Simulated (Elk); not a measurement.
**TePb: what the settings do to the optical spectrum**

How far do the settings move the optical read-outs of TePb?

Method: DFT, PBE, all-electron APW+lo, Dirac cores, scalar-relativistic bands, independent-particle optical response without local fields, in Elk 11.2.3 (patched build).

## 1. The structure

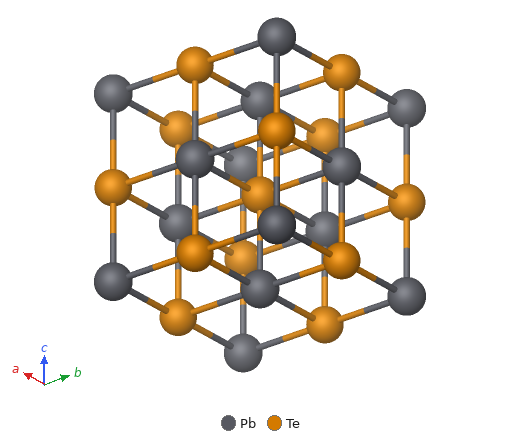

The cell as given, from a free direction (lead dark grey, tellurium orange). This picture shows the conventional cell, with its axes. Some periodic images of atoms are drawn too.

As a file:

```cif
data_structure
_symmetry_space_group_name_H-M 'P 1'
_symmetry_Int_Tables_number 1
_cell_length_a 4.5693
_cell_length_b 4.5693
_cell_length_c 4.5693
_cell_angle_alpha 60.000
_cell_angle_beta 60.000
_cell_angle_gamma 60.000
_cell_volume 67.46
loop_
_atom_site_label
_atom_site_type_symbol
_atom_site_fract_x
_atom_site_fract_y
_atom_site_fract_z
_atom_site_occupancy
Pb1 Pb 0.00000 0.00000 0.00000 1
Te2 Te 0.50000 0.50000 0.50000 1
```

## 2. Ground state

The self-consistent density comes first; it also tells whether there is a gap, which decides the occupations and the need for a Drude term.

This step: DFT, PBE, all-electron APW+lo, Dirac cores, scalar-relativistic bands, ground state (Elk 11.2.3 (patched build)).

elk.in reads:

```
tasks
  0
  120

xctype
  20

nempty
  14

lorbcnd
  .true.

rgkmax
  7.0

swidth
  0.0018375

maxscl
  100

epsengy
  1e-05

sppath
  './'

avec
  0.000000000000 6.105705108666 6.105705108666
  6.105705108666 0.000000000000 6.105705108666
  6.105705108666 6.105705108666 0.000000000000

atoms
  2
  'Pb.in'
  1
  0.000000000000 0.000000000000 0.000000000000   0.000 0.000 0.000
  'Te.in'
  1
  0.500000000000 0.500000000000 0.500000000000   0.000 0.000 0.000

ngridk
  9 9 9
```

The run is started by

```bash
> OMP_NUM_THREADS=4 elk
```

Numbers of over 12 decimals in the logs are rounded to 6 here.

Log:

```text
┌─────────────────────────┐
│ Elk code version 11.2.3 │
└─────────────────────────┘

All units are atomic (Hartree, Bohr, etc.)

┌─────────────────────────────────────────────────┐
│ Ground-state run starting from atomic densities │
└─────────────────────────────────────────────────┘

Lattice vectors :
   0.000000000       6.105705109       6.105705109
   6.105705109       0.000000000       6.105705109
   6.105705109       6.105705109       0.000000000

Reciprocal lattice vectors :
 -0.5145339642      0.5145339642      0.5145339642
[...]
species : 1 (Pb)
   atom 1                    :    80.21396606     (  0.1173128333E-02)
  species : 2 (Te)
   atom 1                    :    49.96597886     (  0.4007270809E-03)
 total in muffin-tins        :    130.1799449
 total calculated charge     :    133.9984220
 total charge                :    134.0000000
 error                       :   0.1578010768E-02

┌──────────────────────────────┐
│ Self-consistent loop stopped │
└──────────────────────────────┘

Warning : core states of species 1 leak from the muffin-tin :   0.1173128333E-02

Warning : core states of species 2 leak from the muffin-tin :   0.4007270809E-03

Wrote STATE.OUT
[key lines of the parts left out:]
total energy                :     -27725.588118014
```

Elapsed: 12 s, on 4 threads of Arm Neoverse V1, shared host; peak memory 0.1 GiB; 37 s of CPU time.

Numbers from this step:

```
total energy           : -27726 Ha
Fermi energy           : 5.262 eV
DOS at the Fermi level : 1.18e-4 states/eV/cell
gap on the k-mesh      : 0.9017 eV
direct gap on the mesh : 0.9017 eV
```

There is a gap, 0.90 eV on this mesh (points off the mesh can give less), so no carriers' term is needed.

## 3. Independent particles

The spectrum is a sum over vertical transitions between filled and empty bands at the fixed density, so many empty bands are needed.

This step: DFT, PBE, all-electron APW+lo, Dirac cores, scalar-relativistic bands, independent-particle optical response without local fields (Elk 11.2.3 (patched build)).

Changes to elk.in since step 2:

```diff
@@ -1,4 +1,6 @@
 tasks
-  0
-  120
+  121
+
+optcomp
+  1 1
 
@@ -17,9 +19,7 @@
 swidth
-  0.0018375
+  0.0073499
 
-maxscl
-  100
-
-epsengy
-  1e-05
+wplot
+  400 100 0
+  0.0 0.80849
```

The run is started by

```bash
> OMP_NUM_THREADS=4 elk
```

Log:

```text
┌─────────────────────────────────┐
│ Elk code version 11.2.3 started │
└─────────────────────────────────┘

Info(readinput): the functional depends on the density's gradient
 muffin-tin radial points multiplied by    2.00000
 (not where nrmtscf is given)

┌────────────────────┐
│ Current task : 121 │
└────────────────────┘

Info(dielectric):
 dielectric tensor written to EPSILON_ij.OUT
 optical conductivity written to SIGMA_ij.OUT
 for components
  i = 1, j = 1

┌──────────────────┐
│ Elk code stopped │
└──────────────────┘
```

The job ended after 1.7 s (4 threads; peak memory 0.04 GiB; 7.5 s of CPU time).

This step gave:

| Quantity | Value |
| --- | --- |
| electronic dielectric constant ε∞, mean over x, y and z (by symmetry where fewer were run) | 28.57 |
| centre of weight of the strongest loss peak in the window | 14.91 eV |

The Im ε, E ∥ x has structure finer than the step of the table below, so its rows give means over 2 eV, whole bins alone (the curve runs from 0 to 21.9 eV). Peaks (eV: height): 1.9: 61.8.

Sum at mesh points, not converged in k; values under the direct gap are tails of Lorentzian lines. The Im ε, E ∥ x by photon energy; means over each step:

```
photon energy (eV)  Im ε, E ∥ x
                 2         32.3
                 4         5.72
                 6         3.84
                 8         2.70
                10         1.49
                12        0.755
                14        0.449
                16        0.293
                18        0.392
                20        0.391
```

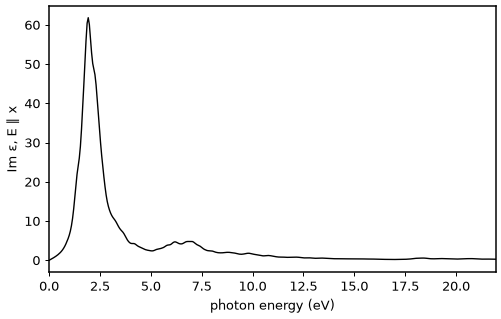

Im ε, E ∥ x, plotted against photon energy.

## 4. RPA with local fields

Local fields let the induced charge screen the field inside the cell, which as a rule lowers ε, most along directions where the density is uneven.

This step: DFT, PBE, all-electron APW+lo, Dirac cores, scalar-relativistic bands, RPA, optical limit (Elk 11.2.3 (patched build)).

Changes to elk.in since step 3:

```diff
@@ -1,3 +1,9 @@
 tasks
-  121
+  320
+
+fxctype
+  1
+
+gmaxrf
+  2.2
```

The run is started by

```bash
> OMP_NUM_THREADS=4 elk
```

Log:

```text
┌─────────────────────────────────┐
│ Elk code version 11.2.3 started │
└─────────────────────────────────┘

Info(readinput): the functional depends on the density's gradient
 muffin-tin radial points multiplied by    2.00000
 (not where nrmtscf is given)

┌────────────────────┐
│ Current task : 320 │
└────────────────────┘

Info(tddftlr):
 Dielectric tensor written to EPSILON_TDDFT_ij.OUT
 Inverse written to EPSINV_TDDFT_ij.OUT
 Macroscopic part written to EPSM_TDDFT_ij.OUT
 for components
  i = 1, j = 1

 Faraday angle parameters Δδ and Δβ written to FARADAY.OUT
 MOKE Kerr angle written to KERR_TDDFT.OUT
 Magnetic linear dichroism (MLD) spectrum written to MLD.OUT

 Note that the q-vector is zero and therefore the head of the
 tensor is a 3 × 3 matrix and the wings are 3 × ngrf matrices

┌──────────────────┐
│ Elk code stopped │
└──────────────────┘
```

Wall time 4.9 min (4 threads); peak memory 0.08 GiB.

Numbers from this step:

* electronic dielectric constant ε∞, mean over x, y and z (by symmetry where fewer were run): 26.37
* centre of weight of the strongest loss peak in the window: 14.01 eV

The runs together. Im ε against photon energy; read off at these points:

```
photon energy (eV)  base run  RPA with local fields
                 0         0                      -
                 2      58.8                   53.9
                 4      4.38                   4.40
                 6      4.12                   2.94
                 8      2.38                   2.09
                10      1.61                   1.29
                12     0.796                  0.693
                14     0.406                  0.370
                16     0.304                  0.332
                18     0.494                  0.445
                20     0.311                  0.300
```

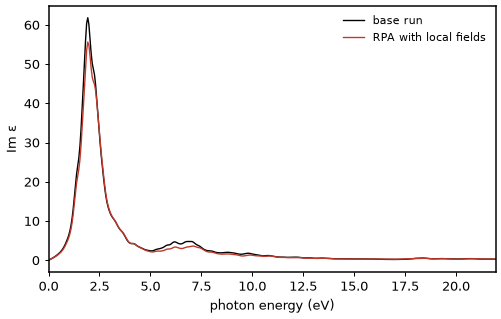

Im ε, plotted against photon energy.

ε∞ goes from 28.6 to 26.4 and the centre of weight of the strongest loss peak goes from 14.9 to 14.0 eV, at 22 times the base run's time with the bands' step included (this step alone took 4.9 min, against 1.7 s).

## 5. ALDA kernel

The adiabatic LDA kernel adds short-range exchange and correlation to the response; in crystals it binds no excitons.

This step: DFT, PBE, all-electron APW+lo, Dirac cores, scalar-relativistic bands, linear-response TDDFT with the ALDA kernel, optical limit (Elk 11.2.3 (patched build)).

Changes to elk.in since step 4:

```diff
@@ -4,3 +4,3 @@
 fxctype
-  1
+  3
```

The run is started by

```bash
> OMP_NUM_THREADS=4 elk
```

Log:

```text
┌─────────────────────────────────┐
│ Elk code version 11.2.3 started │
└─────────────────────────────────┘

Info(readinput): the functional depends on the density's gradient
 muffin-tin radial points multiplied by    2.00000
 (not where nrmtscf is given)

┌────────────────────┐
│ Current task : 320 │
└────────────────────┘

Info(tddftlr):
 Dielectric tensor written to EPSILON_TDDFT_ij.OUT
 Inverse written to EPSINV_TDDFT_ij.OUT
 Macroscopic part written to EPSM_TDDFT_ij.OUT
 for components
  i = 1, j = 1

 Faraday angle parameters Δδ and Δβ written to FARADAY.OUT
 MOKE Kerr angle written to KERR_TDDFT.OUT
 Magnetic linear dichroism (MLD) spectrum written to MLD.OUT

 Note that the q-vector is zero and therefore the head of the
 tensor is a 3 × 3 matrix and the wings are 3 × ngrf matrices

┌──────────────────┐
│ Elk code stopped │
└──────────────────┘
```

Wall time 4.9 min (4 threads); peak memory 0.08 GiB.

Read-outs, printed or worked out from the files:

| Quantity | Value |
| --- | --- |
| electronic dielectric constant ε∞, mean over x, y and z (by symmetry where fewer were run) | 27.50 |
| centre of weight of the strongest loss peak in the window | 14.09 eV |

The Im ε has structure finer than the step of the table below, so its rows give means over 1 eV, whole bins alone (the curve runs from 0.0550 to 21.9 eV). Peaks (eV: height): RPA with local fields 1.9: 55.6; ALDA kernel 1.9: 59.5.

The runs together. Table of Im ε by photon energy; means over each step:

```
photon energy (eV)  RPA with local fields  ALDA kernel
                 1                   8.73         9.36
                 2                   42.9         45.2
                 3                   15.3         14.9
                 4                   5.05         4.88
                 5                   2.44         2.48
                 6                   2.94         3.24
                 7                   3.34         3.61
                 8                   2.09         2.11
                 9                   1.47         1.50
                10                   1.19         1.24
                11                  0.944        0.944
                12                  0.695        0.694
                13                  0.525        0.525
                14                  0.410        0.402
                15                  0.319        0.325
                16                  0.323        0.339
                17                  0.307        0.310
                18                  0.439        0.429
                19                  0.412        0.395
                20                  0.342        0.330
                21                  0.371        0.356
```

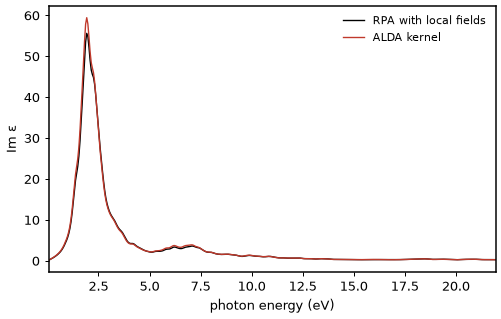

Im ε against photon energy.

Against “RPA with local fields”: ε∞ goes from 26.4 to 27.5 and the centre of weight of the strongest loss peak goes from 14.0 to 14.1 eV, at about the same cost with the bands' step included (this step alone took 4.9 min, against 4.9 min).

## 6. Runs side by side

Times include the step that made the bands; memory is that of the last step alone.

Times are for 4 threads of Arm Neoverse V1, shared host. The runs compared:

```
no.                    run  electronic dielectric constant ε∞, mean over x, y and z (by symmetry where fewer were run)  centre of weight of the strongest loss peak in the window (eV)     time  memory (GiB)
  1  independent particles                                                                                       28.57                                                           14.91     14 s          0.04
  2  RPA with local fields                                                                                       26.37                                                           14.01  5.1 min          0.08
  3            ALDA kernel                                                                                       27.50                                                           14.09  5.1 min          0.08
```

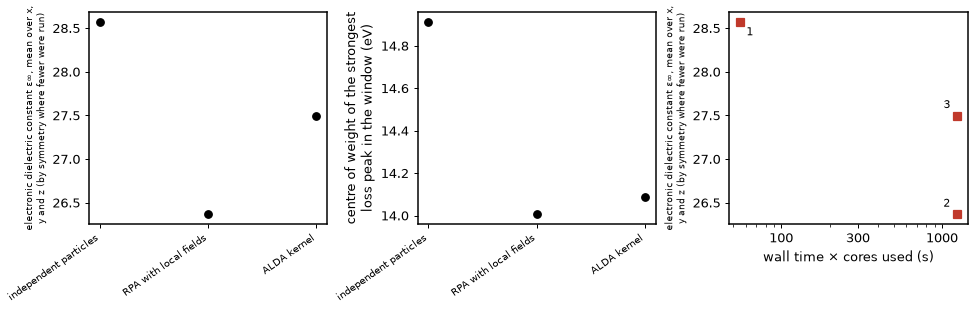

The series as plots; the last panel sets the first result against cost, with the runs numbered as in the table.

## 7. Summary of results

| Property | Result |
| --- | --- |
| electronic dielectric constant ε∞, mean over x, y and z (by symmetry where fewer were run) (independent particles) | 28.6 |
| centre of weight of the strongest loss peak in the window, first axis | 14.9 eV |

In words: ε∞ moves most in “RPA with local fields” (-8 %) and “ALDA kernel, local fields included” (-4 %). On the mesh the gap is 0.90 eV and the least direct gap 0.90 eV. Across the runs of step 6 the electronic dielectric constant ε∞, mean over x, y and z (by symmetry where fewer were run) runs from 26.4 (RPA with local fields) to 28.6 (independent particles), while the wall time spans a factor of 22. In the base spectrum excitons and phonon-assisted transitions are missing, and so are local fields; PBE gaps are as a rule too small, which pulls the onset down and ε∞ up, while the missing spin-orbit coupling works the other way with such heavy atoms. Spin-orbit coupling is left out although heavy atoms are present. In the base run the sum runs over mesh points 0.19 Å⁻¹ apart with no interpolation, so peaks are partly noise of the mesh; over so small a direct gap single mesh points weigh heavily, so ε∞, n and their changes from run to run can be far off.

[Machine, clock and banner lines and Python warnings are left out of the logs.]

[Logs are printed without paths, hosts, clocks, repeated set-up lines and the standing remarks that a program may print on its own settings, such as how far it seeks lower states.]

[Hosts, paths, dates, database ids (printed as entryN), source tags and the programs' standing remarks are cut or masked in the printed files.]
